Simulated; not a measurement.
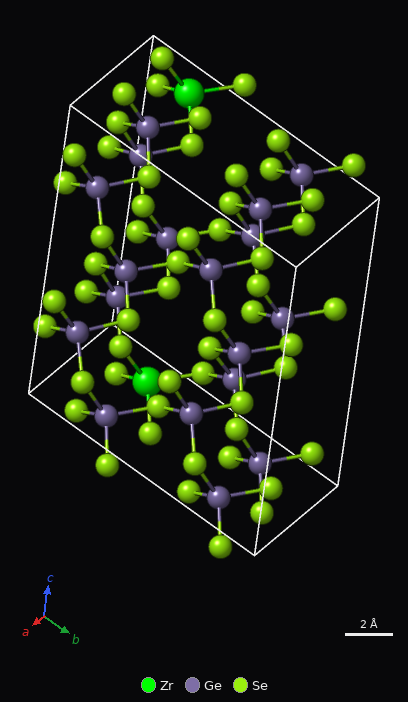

*The input geometry (ball-and-stick view of the cell of the calculation, seen slightly off an axis; bonded neighbours outside the cell are drawn too). An atom can appear more than once, as a periodic image.*

Geometry relaxation of ZrGe₁₅Se₃₂ (charge +1) (part 1 of 4)

System: ZrGe₁₅Se₃₂ (defect cell, 48 atoms in the cell, total charge +1).
Method: DFT PBE, scalar-relativistic, plane waves, PAW, spin-polarised.

The structure derives from an entry of the Crystallography Open Database. It belongs to a series of runs on one base structure; here: Zr on a Ge site (b), charge +1, atoms relaxed at the host's cell.

Input
```yaml
crystal:
  lattice:
    - [12.1348687744, 0.0, 0.0]
    - [0.0, 12.1348687744, 0.0]
    - [-6.0674343872, -6.0674343872, 9.6513662912]
  atoms:
    - { symbol: Zr, position: [0.25, 0.25, 0.0], spin: 0.2 }
    - { symbol: Ge, position: [0.2525895697, 0.2491951126, 0.496676213] }
    - { symbol: Ge, position: [0.7518874074, 0.2518874074, 0.0037748149] }
    - { symbol: Ge, position: [0.7525188996, 0.2474104303, 0.503323787] }
    - { symbol: Ge, position: [0.2481125926, 0.7481125926, -0.0037748149] }
    - { symbol: Ge, position: [0.2508048874, 0.7559133567, 0.503323787] }
    - { symbol: Ge, position: [0.75, 0.75, 0.0] }
    - { symbol: Ge, position: [0.7440866433, 0.7474811004, 0.496676213] }
    - { symbol: Ge, position: [0.380391731, 0.1301179032, 0.7482702494] }
    - { symbol: Ge, position: [0.3818476538, 0.119608269, 0.2517297506] }
    - { symbol: Ge, position: [0.8678785184, 0.1181523462, 0.7482702494] }
    - { symbol: Ge, position: [0.8773604716, 0.1247142259, 0.2523109363] }
    - { symbol: Ge, position: [0.3752857741, 0.6250495353, 0.7476890637] }
    - { symbol: Ge, position: [0.3698820968, 0.6321214816, 0.2517297506] }
    - { symbol: Ge, position: [0.8724032896, 0.6226395284, 0.7476890637] }
    - { symbol: Ge, position: [0.8749504647, 0.6275967104, 0.2523109363] }
    - { symbol: Se, position: [0.4323270666, 0.1840606839, 0.6169070341] }
    - { symbol: Se, position: [0.4389656661, 0.1770773869, 0.1264148221], spin: 0.2 }
    - { symbol: Se, position: [0.9305815552, 0.1848393874, 0.6306988701] }
    - { symbol: Se, position: [0.9315670159, 0.1899997295, 0.1290368721] }
    - { symbol: Se, position: [0.4304263781, 0.6916387656, 0.62576478] }
    - { symbol: Se, position: [0.4265457302, 0.6872383065, 0.1238461592] }
    - { symbol: Se, position: [0.9226594615, 0.6822199872, 0.6184961564] }
    - { symbol: Se, position: [0.9287239117, 0.6869513321, 0.1251080787] }
    - { symbol: Se, position: [0.0658739856, 0.0695736219, 0.37423522] }
    - { symbol: Se, position: [0.0506625648, 0.0610343339, 0.8735851779], spin: 0.2 }
    - { symbol: Se, position: [0.5671536498, 0.0676729334, 0.3830929659] }
    - { symbol: Se, position: [0.5633921473, 0.0734542698, 0.8761538408] }
    - { symbol: Se, position: [0.0637238308, 0.5773405385, 0.3815038436] }
    - { symbol: Se, position: [0.0609628575, 0.5684329841, 0.8709631279] }
    - { symbol: Se, position: [0.5541405173, 0.5694184448, 0.3693011299] }
    - { symbol: Se, position: [0.5618432534, 0.5712760883, 0.8748919213] }
    - { symbol: Se, position: [0.1874491559, 0.4493374352, 0.1264148221], spin: 0.2 }
    - { symbol: Se, position: [0.1958366949, 0.4362761692, 0.6184961564] }
    - { symbol: Se, position: [0.6974698561, 0.4390371425, 0.1290368721] }
    - { symbol: Se, position: [0.6953384019, 0.4341260144, 0.62576478] }
    - { symbol: Se, position: [0.197300429, 0.9366078527, 0.1238461592] }
    - { symbol: Se, position: [0.2001173149, 0.9458594827, 0.6306988701] }
    - { symbol: Se, position: [0.6963841669, 0.9381567466, 0.1251080787] }
    - { symbol: Se, position: [0.6845799675, 0.9328463502, 0.6169070341] }
    - { symbol: Se, position: [0.3229226131, 0.3125508441, 0.8735851779], spin: 0.2 }
    - { symbol: Se, position: [0.3151606126, 0.2998826851, 0.3693011299] }
    - { symbol: Se, position: [0.8127616935, 0.302699571, 0.8761538408] }
    - { symbol: Se, position: [0.8177800128, 0.3041633051, 0.3815038436] }
    - { symbol: Se, position: [0.3100002705, 0.8025301439, 0.8709631279] }
    - { symbol: Se, position: [0.3159393161, 0.8154200325, 0.3830929659] }
    - { symbol: Se, position: [0.8130486679, 0.8036158331, 0.8748919213] }
    - { symbol: Se, position: [0.8083612344, 0.8046615981, 0.37423522] }
  host:
    lattice:
      - [-3.0337171936, 3.0337171936, 4.8256831456]
      - [3.0337171936, -3.0337171936, 4.8256831456]
      - [3.0337171936, 3.0337171936, -4.8256831456]
    atoms:
      - { symbol: Ge, position: [0.5, 0.5, 0.0] }
      - { symbol: Ge, position: [0.25, 0.75, 0.5] }
      - { symbol: Se, position: [0.3750274924, 0.8587220912, -0.0162757884] }
      - { symbol: Se, position: [0.1412779088, 0.1250021204, 0.5163054012] }
      - { symbol: Se, position: [0.8749978796, 0.3913032808, 1.0162757884] }
      - { symbol: Se, position: [0.6086967192, 0.6249725076, 0.4836945988] }
total_charge: 1
basis:
  ecutwfc: 420
  xc_grid: 2
kpoints:
  mp_grid: { grid: [2, 2, 2], shift: [0.0, 0.0, 0.0] }
hamiltonian:
  xc: pbe
scf:
  occupations: { method: gaussian, width: 0.01 }
output:
  forces: true
  stress: false
  eigenvalues: true
  populations: true
  charged_corrections:
    defect_position: [0.25, 0.25, 0.0]
    epsilon: [[9.9769, 0.0, 0.0], [0.0, 9.9769, 0.0], [0.0, 0.0, 11.1773]]
  write_density: true
  write_potential: true
  elf: true
  volumetric_format: npy
magnetization:
  spin_polarized: true
relax:
  adjacent_minimum: "off"
  f_tol: 0.025
  max_steps: 45
```

Hardware: 4 threads of Intel Xeon @ 2.50GHz (Skylake/Cascade Lake), 32 GiB of memory available, shared host.

Launch command:
```bash
dft run input.yaml --threads 4 --pin off --max-ram 10240MiB --backend cpu --events-out ev --progress --plain --runs-dir out
```

The program's output
```
Engine: dft, x86_64-unknown-linux-gnu
Pseudopotentials: kind: paw
Pseudopotential: Zr, paw, valence charge 12, recommended cutoff 420 eV (normal), Zr.paw
Pseudopotential: Ge, paw, valence charge 14, recommended cutoff 420 eV (normal), Ge.paw
Pseudopotential: Se, paw, valence charge 16, recommended cutoff 420 eV (normal), Se.paw
Functional definition: PBE
  parameter kappa = 0.804
  parameter beta = 0.06672455060314922
  exchange = pbe_x(kappa = kappa, mu = beta*pi^2/3)
  correlation = pbe_c(beta = beta)
Crystal: 48 atoms, lattice volume = 1421.212 Å³
Basis set: ecut = 420 eV, 27777 PW (Γ), exchange–correlation on 180×180×180 points (8 copies of the dense FFT grid, shifted against one another)
Bands: 441, of which v1, the nominal top of the filled ones, is band 367 counted from 1 (366 counted from 0)
Symmetry: 4 space group operations
Space group: I-4 (ITA 82), of the structure as read, at distance tolerance 1.1e-4 Å
Magnetic group: BNS 82.39 (UNI 699), of the structure as read, at distance tolerance 1.1e-4 Å
k-points: 4 of 8
Non-local potential: Zr, projectors of the file, l = 0: 3, l = 1: 2, l = 2: 2, l = 3: 2
Non-local potential: Ge, projectors of the file, l = 0: 2, l = 1: 2, l = 2: 3, l = 3: 1
Non-local potential: Se, projectors of the file, l = 0: 2, l = 1: 2, l = 2: 3, l = 3: 1
PAW form: soft (Blöchl's): semilocal exchange-correlation on the pseudo side does not see the compensation charge
PAW one-centre angular grid: Zr, 590 points (default); XC on 64 Gauss nodes
PAW one-centre angular grid: Ge, 590 points (default); XC on 64 Gauss nodes
PAW one-centre angular grid: Se, 590 points (default); XC on 64 Gauss nodes
Initial density: superposition of atomic densities (chi_scale 0.1, normalization cell, long waves kept (reshape's long-wave potential 0.28 eV rms))
Starting moments: Σ|m| = 1 μB on 5 of 48 sites
Initial wavefunctions: pseudopotential atomic-orbital guess
Functional: x = pbe(κ = 0.804, μ = 0.2195149727645171), c = pbe(β = 0.06672455060314922)
SCF iter   1: F=—  HF=-243643.574737 eV  |F-HF|=—  |Δ(HF+E_count)|=         —  Δρ=1.78e-2 (↑1.73e-2 ↓1.78e-2)  dr2=5.35e1  dr2_m=2.05e-2  M=0.350 μB ∫|m|=0.443 μB  β_m=0.30  ethr=3.10e-3  ⟨swp⟩=6.0  Hψ=12360  notcnv=0  defer=3
Mixer restart at iter 1: flushing history
preconditioner: auto → Kerker (q_TF=auto, 2.443 Å⁻¹)  [metal: Δε(μ)=0.010 eV  Ē_g=9.720 eV  σ=0.010 eV  W_gap=0.44  n_scr=346 (ndim 8)  ℏωp=15.7 eV  f_vac=0.122  D(μ)=65.70/eV (n_scr^D=564)]
spin=Collinear: Kerker preconditioning applied to the charge; magnetization (m = ρ↑ − ρ↓) channel mixes plain (no charge-response kernel on spin).
SCF iter   2: F=—  HF=-243642.141751 eV  |F-HF|=—  |Δ(HF+E_count)|=    1.43e0  Δρ=1.36e-2 (↑1.31e-2 ↓1.36e-2)  dr2=3.44e1  dr2_m=1.20e-2  M=0.367 μB ∫|m|=0.446 μB  β_m=0.65  ethr=3.10e-3  ⟨swp⟩=2.8  Hψ=4110  notcnv=0  defer=406
preconditioner: auto → Resta (q_TF=auto, 2.443 Å⁻¹)  ε∞=3.6  [insulator: Δε(μ)=0.019 eV  Ē_g=9.693 eV  σ=0.010 eV  W_gap=0.50  n_scr=346 (ndim 8)  ℏωp=15.7 eV  f_vac=0.125  D(μ)=77.05/eV (n_scr^D=748)  ε∞_Penn≈3.6]
spin=Collinear: Resta preconditioning applied to the charge; magnetization (m = ρ↑ − ρ↓) channel mixes plain (no charge-response kernel on spin).
SCF iter   3: F=—  HF=-243637.523214 eV  |F-HF|=—  |Δ(HF+E_count)|=    4.62e0  Δρ=3.82e-3 (↑3.82e-3 ↓3.75e-3)  dr2=1.78e0  dr2_m=1.69e-3  M=0.430 μB ∫|m|=0.471 μB  β_m=0.66  ethr=3.10e-3  ⟨swp⟩=2.0  Hψ=5214  notcnv=0  defer=554
SCF iter   4: F=—  HF=-243638.233958 eV  |F-HF|=—  |Δ(HF+E_count)|=   7.11e-1  Δρ=1.94e-3 (↑1.94e-3 ↓1.81e-3)  dr2=4.04e-1  dr2_m=5.90e-4  M=0.585 μB ∫|m|=0.622 μB  β_m=0.78  ethr=2.43e-4  ⟨swp⟩=2.8  Hψ=7084  notcnv=0  defer=536
SCF iter   5: F=—  HF=-243638.373935 eV  |F-HF|=—  |Δ(HF+E_count)|=   1.40e-1  Δρ=9.01e-4 (↑7.99e-4 ↓9.01e-4)  dr2=8.09e-2  dr2_m=3.20e-4  M=0.633 μB ∫|m|=0.682 μB  β_m=0.76  ethr=5.51e-5  ⟨swp⟩=3.5  Hψ=6572  notcnv=0  defer=536
SCF iter   6: F=—  HF=-243638.393080 eV  |F-HF|=—  |Δ(HF+E_count)|=         —  Δρ=5.43e-4 (↑4.01e-4 ↓5.43e-4)  dr2=4.03e-2  dr2_m=4.14e-4  M=0.743 μB ∫|m|=0.798 μB  β_m=0.76  ethr=1.10e-5  ⟨swp⟩=2.6  Hψ=6517  notcnv=0  defer=536
SCF iter   7: F=—  HF=-243638.399858 eV  |F-HF|=—  |Δ(HF+E_count)|=   6.78e-3  Δρ=3.67e-4 (↑2.14e-4 ↓3.67e-4)  dr2=2.04e-2  dr2_m=1.58e-4  M=0.740 μB ∫|m|=0.806 μB  β_m=0.63  ethr=5.50e-6  ⟨swp⟩=2.2  Hψ=6522  notcnv=0  defer=536
SCF iter   8: F=—  HF=-243638.398062 eV  |F-HF|=—  |Δ(HF+E_count)|=   1.80e-3  Δρ=1.19e-4 (↑8.92e-5 ↓1.19e-4)  dr2=1.23e-3  dr2_m=2.19e-5  M=0.747 μB ∫|m|=0.815 μB  β_m=0.82  ethr=2.78e-6  ⟨swp⟩=2.0  Hψ=3643  notcnv=0  defer=536
SCF iter   9: F=—  HF=-243638.398674 eV  |F-HF|=—  |Δ(HF+E_count)|=   6.12e-4  Δρ=6.77e-5 (↑4.84e-5 ↓6.77e-5)  dr2=4.96e-4  dr2_m=3.85e-6  M=0.747 μB ∫|m|=0.820 μB  β_m=0.69  ethr=1.68e-7  ⟨swp⟩=2.0  Hψ=6458  notcnv=0  defer=536
SCF iter  10: F=—  HF=-243638.398681 eV  |F-HF|=—  |Δ(HF+E_count)|=   7.58e-6  Δρ=2.05e-5 (↑1.65e-5 ↓2.05e-5)  dr2=3.12e-5  dr2_m=2.70e-7  M=0.748 μB ∫|m|=0.823 μB  β_m=0.72  ethr=6.77e-8  ⟨swp⟩=2.0  Hψ=6450  notcnv=0  defer=536
SCF iter  11: F=—  HF=-243638.398720 eV  |F-HF|=—  |Δ(HF+E_count)|=   3.86e-5  Δρ=1.14e-5 (↑7.98e-6 ↓1.14e-5)  dr2=9.78e-6  dr2_m=1.33e-7  M=0.748 μB ∫|m|=0.823 μB  β_m=0.72  ethr=4.26e-9  ⟨swp⟩=2.0  Hψ=6218  notcnv=0  defer=536
SCF iter  12: F=-243638.398727 eV  HF=-243638.398727 eV  |F-HF|=1.42e-7  |Δ(HF+E_count)|=   7.01e-6  Δρ=3.82e-6 (↑3.56e-6 ↓3.82e-6)  dr2=1.85e-6  dr2_m=2.62e-9  M=0.748 μB ∫|m|=0.823 μB  ethr=1.33e-9  ⟨swp⟩=14.0  Hψ=31255  notcnv=0
SCF 1 converged in 12 iterations: F = -243638.398727 eV  dr2 = 1.85e-6
  greatest PAW one-centre occupation: 1.000 electrons in one spin orbital (limit 2), on the Se atom at site 26 (counted from 0), in its partial waves of l = 2
relax step   1: F+E_penalty+E_count = -243638.39872706 eV  Δ(F+E_penalty+E_count) = +0.000e0 eV  max|allowed force component| = 6.718e-2 eV/Å  Δτ_max = 0.0000 Å  (12 SCF iters, dr2 threshold 1.56e-5 eV, accepted)
Initial density: handed on by an earlier stage of this run
Starting moments: Σ|m| = 1 μB on 5 of 48 sites; this step starts from the density that it was given
Initial wavefunctions: those handed on with the density
iter 1 solved again at ethr=5.76e-7 eV; its pass at ethr=3.10e-3 eV (dr2=4.22e-3 eV) is discarded
SCF iter   1: F=—  HF=-243638.403344 eV  |F-HF|=—  |Δ(HF+E_count)|=         —  Δρ=3.65e-4 (↑3.65e-4 ↓3.42e-4)  dr2=4.20e-3  dr2_m=3.66e-4  M=0.749 μB ∫|m|=0.824 μB  β_m=0.65  ethr=5.76e-7  ⟨swp⟩=2.0  Hψ=11828  notcnv=0  defer=536
preconditioner: auto → Resta (q_TF=auto, 2.443 Å⁻¹)  ε∞=3.7  [insulator: Δε(μ)=0.010 eV  Ē_g=9.633 eV  σ=0.010 eV  W_gap=0.50  n_scr=346 (ndim 8)  ℏωp=15.7 eV  f_vac=0.164  D(μ)=39.40/eV (n_scr^D=274)  ε∞_Penn≈3.7]
spin=Collinear: Resta preconditioning applied to the charge; magnetization (m = ρ↑ − ρ↓) channel mixes plain (no charge-response kernel on spin).
SCF iter   2: F=—  HF=-243638.404571 eV  |F-HF|=—  |Δ(HF+E_count)|=   1.23e-3  Δρ=1.48e-4 (↑1.48e-4 ↓1.45e-4)  dr2=9.94e-4  dr2_m=5.49e-5  M=0.749 μB ∫|m|=0.824 μB  β_m=0.65  ethr=5.73e-7  ⟨swp⟩=2.0  Hψ=4332  notcnv=0  defer=536
preconditioner: auto → none  [metal: Δε(μ)=0.009 eV  Ē_g=9.633 eV  σ=0.010 eV  W_gap=0.47  n_scr=194 (ndim 8)  ℏωp=15.7 eV  f_vac=0.164  D(μ)=39.30/eV (n_scr^D=274)]
SCF iter   3: F=—  HF=-243638.405289 eV  |F-HF|=—  |Δ(HF+E_count)|=   7.18e-4  Δρ=1.10e-4 (↑7.84e-5 ↓1.10e-4)  dr2=3.35e-3  dr2_m=1.02e-5  M=0.749 μB ∫|m|=0.825 μB  β_m=0.46  ethr=1.36e-7  ⟨swp⟩=2.0  Hψ=6516  notcnv=0  defer=536  recentre
SCF iter   4: F=—  HF=-243638.404892 eV  |F-HF|=—  |Δ(HF+E_count)|=   3.96e-4  Δρ=5.40e-5 (↑3.44e-5 ↓5.40e-5)  dr2=5.68e-4  dr2_m=3.22e-6  M=0.749 μB ∫|m|=0.824 μB  β_m=0.35  ethr=1.36e-7  ⟨swp⟩=2.0  Hψ=4171  notcnv=0  defer=536
SCF iter   5: F=—  HF=-243638.404839 eV  |F-HF|=—  |Δ(HF+E_count)|=   5.31e-5  Δρ=2.46e-5 (↑1.76e-5 ↓2.46e-5)  dr2=3.87e-5  dr2_m=1.29e-6  M=0.749 μB ∫|m|=0.824 μB  β_m=0.36  ethr=7.75e-8  ⟨swp⟩=2.0  Hψ=3736  notcnv=0  defer=536
SCF iter   6: F=—  HF=-243638.404847 eV  |F-HF|=—  |Δ(HF+E_count)|=   7.50e-6  Δρ=9.72e-6 (↑9.50e-6 ↓9.72e-6)  dr2=1.08e-5  dr2_m=2.07e-7  M=0.749 μB ∫|m|=0.825 μB  β_m=0.33  ethr=5.28e-9  ⟨swp⟩=2.0  Hψ=5170  notcnv=0  defer=536
SCF iter   7: F=—  HF=-243638.404850 eV  |F-HF|=—  |Δ(HF+E_count)|=   2.75e-6  Δρ=4.88e-6 (↑4.07e-6 ↓4.88e-6)  dr2=1.01e-6  dr2_m=1.00e-7  M=0.749 μB ∫|m|=0.825 μB  β_m=0.38  ethr=1.47e-9  ⟨swp⟩=2.0  Hψ=5172  notcnv=0  defer=536
SCF iter   8: F=—  HF=-243638.404851 eV  |F-HF|=—  |Δ(HF+E_count)|=   1.54e-6  Δρ=2.47e-6 (↑2.47e-6 ↓2.34e-6)  dr2=5.90e-7  dr2_m=2.35e-8  M=0.749 μB ∫|m|=0.825 μB  β_m=0.35  ethr=1.38e-10  ⟨swp⟩=2.0  Hψ=6460  notcnv=0  defer=536
SCF iter   9: F=—  HF=-243638.404851 eV  |F-HF|=—  |Δ(HF+E_count)|=   4.35e-7  Δρ=1.50e-6 (↑1.31e-6 ↓1.50e-6)  dr2=7.13e-8  dr2_m=1.20e-8  M=0.749 μB ∫|m|=0.825 μB  β_m=0.44  ethr=8.05e-11  ⟨swp⟩=2.0  Hψ=5172  notcnv=0  defer=536
SCF iter  10: F=—  HF=-243638.404852 eV  |F-HF|=—  |Δ(HF+E_count)|=   2.20e-7  Δρ=6.56e-7 (↑6.56e-7 ↓6.32e-7)  dr2=1.38e-8  dr2_m=2.38e-9  M=0.749 μB ∫|m|=0.825 μB  β_m=0.50  ethr=9.72e-12  ⟨swp⟩=2.0  Hψ=6460  notcnv=0  defer=536
SCF iter  11: F=-243638.404852 eV  HF=-243638.404852 eV  |F-HF|=6.26e-8  |Δ(HF+E_count)|=   5.38e-8  Δρ=6.06e-7 (↑5.10e-7 ↓6.06e-7)  dr2=6.94e-8  dr2_m=5.03e-10  M=0.749 μB ∫|m|=0.825 μB  ethr=1.88e-12  ⟨swp⟩=9.1  Hψ=23247  notcnv=0
SCF 2 converged in 11 iterations: F = -243638.404852 eV  dr2 = 6.94e-8
  greatest PAW one-centre occupation: 1.000 electrons in one spin orbital (limit 2), on the Se atom at site 39 (counted from 0), in its partial waves of l = 2
relax step   2: F+E_penalty+E_count = -243638.40485171 eV  Δ(F+E_penalty+E_count) = -6.125e-3 eV  max|allowed force component| = 3.888e-2 eV/Å  Δτ_max = 0.0145 Å  (11 SCF iters, accepted)
```

Run time: the PBE relaxation behind this (48 atoms in its input) took 8.3 min (wall time) on 4 threads of Intel Xeon Platinum 8259CL (Skylake/Cascade Lake). The machine was shared, so the time is rough. The program was a development build.
